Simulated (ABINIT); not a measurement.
# AlP (F-43m): how ε∞ follows the gap

The empty bands of AlP (F-43m) are shifted up rigidly by Δ, and ε∞ is computed for each shift.

Cell: a, b, c = 3.854, 3.854, 3.854 Å (primitive vectors), 2 atoms.

Method: ABINIT 10.8.3, LDA, independent particles, k-mesh 10×10×10, Lorentzian half width 0.04 eV.

Launch of the response step: `optic optic.abi`. The series took 37 s in all, its band step included, on 4 threads of Intel(R) Xeon(R) Processor @ 2.70GHz, with other jobs on the host.

```
Δ (eV)     ε∞
  0.00  9.160
  0.40  8.534
  0.80  8.001
  1.20  7.541
  1.60  7.139
  2.00      ?
```

With one effective transition at E₀ and fixed dipole strength, ε∞ − 1 = A/(E₀ + Δ), so 1/(ε∞ − 1) is linear in Δ.

Working, on the rows shown:

| x = Δ (eV) | y = 1/(ε∞ − 1) |
| --- | --- |
| 0 | 0.122549 |
| 0.4 | 0.132732 |
| 0.8 | 0.142837 |
| 1.2 | 0.152882 |
| 1.6 | 0.162893 |

Means: x̄ = 0.8, ȳ = 0.14278. Σ(x − x̄)(y − ȳ) = 0.04034, Σ(x − x̄)² = 1.6. Slope = 0.04034 / 1.6 = 0.02521; intercept = ȳ − slope · x̄ = 0.12261. Turned back into ε∞, the line misses the rows shown by at most 0.0041.

Predict the last column of the withheld row from the fit.

At x = 2 the line gives y = 0.17303, that is 6.779. The run gave 6.785, so the extrapolation is off by 0.0057, 0.2 % of the range in the table.

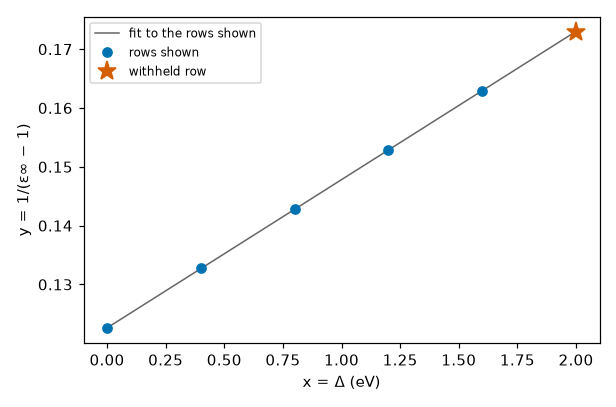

Refitted with all rows, the slope is 0.02515 and the intercept 0.12264. These give E₀ = intercept/slope = 4.9 eV, far above the least direct gap of 3.13 eV: most of the screening comes from transitions well over the edge. Over the first step ε∞ falls by 17 % per eV. The cell comes from an older database entry, whose edges can be off by a per cent or so. Excitons are left out and so are local fields; LDA gaps are as a rule too small. The values come from a sum over the points of one k-mesh and carry its error, which grows as the direct gap shrinks.

[Logs are printed without paths, hosts, clocks, repeated set-up lines and the standing remarks that a program may print on its own settings, such as how far it seeks lower states.]
